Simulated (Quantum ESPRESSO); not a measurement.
# Neighbours in HgF₂, shell by shell

HgF₂ (space group Fm3̄m, No. 225), a = 5.634 Å. This is the relaxed structure, by PBE in Quantum ESPRESSO.

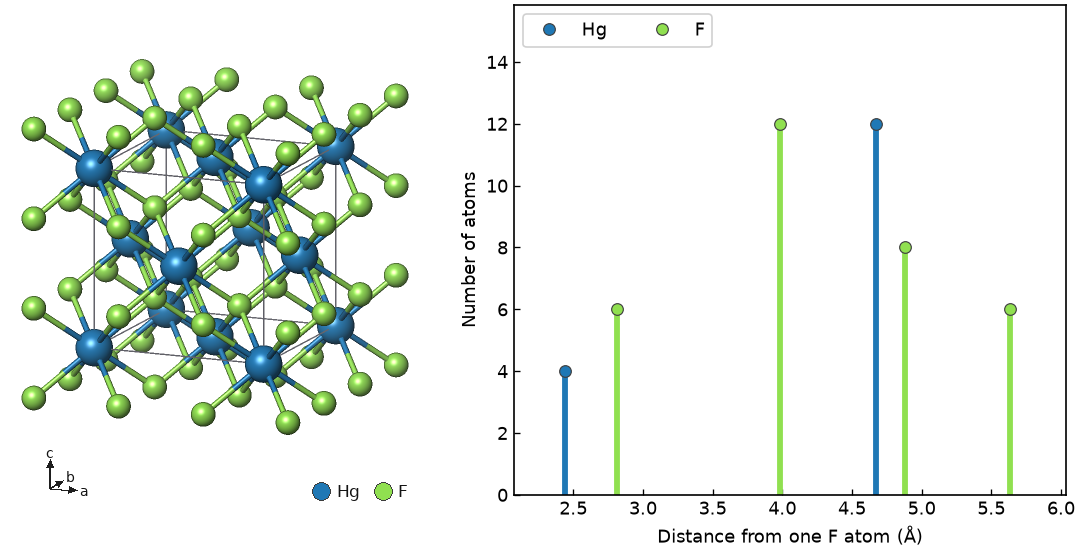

Counting outward from one F, the atoms come in shells: 4 Hg at 2.44 Å, 6 F at 2.82 Å, 12 F at 3.98 Å and 12 Hg at 4.67 Å. These are the distances at which a pair distribution function of the crystal peaks. The nearest other F atoms lie 2.82 Å away, 1.15 times as far as the first shell.

```
distance (Å)  element  atoms
       2.440       Hg      4
       2.817        F      6
       3.984        F     12
       4.671       Hg     12
       4.879        F      8
       5.634        F      6
```

Cost of the run (Quantum ESPRESSO's pw.x, cell relaxation, PBE, spin-orbit, HgF2, 3 atoms, k-mesh 6×6×6, cutoff 1142.9 eV): 2.1 min of wall time on 4 MPI ranks of Arm Neoverse V1, shared host.

[This study's Quantum ESPRESSO runs used version 7.5.]
